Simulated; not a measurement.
# Be4Se: a trial structure relaxed

The task: take a trial cell of Be4Se to zero force and stress.

Program: an electronic-structure code. Level of theory: DFT PBE, scalar-relativistic, plane waves, PAW. These are calculated values, not measurements.

### 1 The structure to begin with

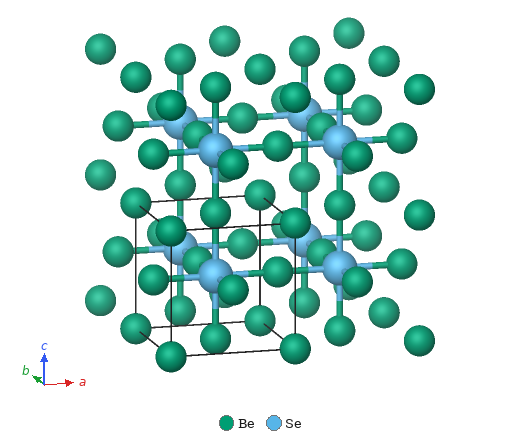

Start, viewed slightly off an axis; beryllium teal, selenium blue. 2×2×2 cells are drawn. Atoms on the faces are drawn again on the opposite ones.

Coordinates:

```xyz
5
Lattice="3.8814 0.0000 0.0000 0.0000 3.8814 0.0000 0.0000 0.0000 3.8814" Properties=species:S:1:pos:R:3 pbc="T T T"
Be    0.0000    0.0000    0.0000
Be    1.9407    1.9407    0.0000
Be    1.9407    0.0000    1.9407
Be    0.0000    1.9407    1.9407
Se    1.9407    1.9407    1.9407
```

The cell is invented: species swapped into a database cell of Mn4N (Pm-3m, No. 221). Its size is a rough estimate.

### 2 Probe: one point on a coarse mesh

File input.yaml:

```yaml
crystal:
  lattice:
    - [3.88137225, 0.0, 0.0]
    - [0.0, 3.88137225, 0.0]
    - [0.0, 0.0, 3.88137225]
  atoms:
    - { symbol: Be, position: [0.0, 0.0, 0.0] }
    - { symbol: Be, position: [0.5, 0.5, 0.0] }
    - { symbol: Be, position: [0.5, 0.0, 0.5] }
    - { symbol: Be, position: [0.0, 0.5, 0.5] }
    - { symbol: Se, position: [0.5, 0.5, 0.5] }
basis:
  ecutwfc: 420
kpoints:
  mp_grid: { grid: [4, 4, 4] }
hamiltonian:
  xc: pbe
scf:
  occupations: { method: gaussian, width: 0.1 }
  lower_state_search: "off"
output:
  forces: true
  stress: true
  eigenvalues: true
```

Launch:

```sh
> dft run input.yaml --threads 1 --pin off --max-ram 2560MiB --backend cpu --events-out ev --progress --plain --runs-dir out
```

Further runs follow: coarse relaxation; final relaxation.

Before running it: what results should come out? Wanted: conventional cell; volume; energy over the elements; gap on the mesh.

**Answer**, as computed:

```
                              quantity                                                                      value
symmetry at the end (tolerance 0.05 Å)                                                space group Pm-3m (No. 221)
                     conventional cell  a = 4.243 Å, b = 4.243 Å, c = 4.243 Å, α = 90.00°, β = 90.00°, γ = 90.00°
                                volume                                                              15.28 Å³/atom
              energy over the elements                                                              +1.28 eV/atom
                       gap on the mesh                                                               none (metal)
```

**Reading.** The space group Pm-3m (No. 221) is kept, and the volume per atom grows by 30.6 % from the first guess. The formation energy is positive, so the separate elements lie lower. No finished test with a distortion of lower symmetry is shown, so the end may be a saddle point. The final runs have no spin polarisation, so no magnetic state was tried and one may lie lower.

Wall-clock times with 5 atoms in the input, where recorded: PBE single point, 0.85 s; PBE cell relaxation (2 runs), 5.1 to 15 s each. They ran on one thread of Arm Neoverse V2. Each time covers all that its run computed. The hosts were shared, so the times are rough. The program was a development build.
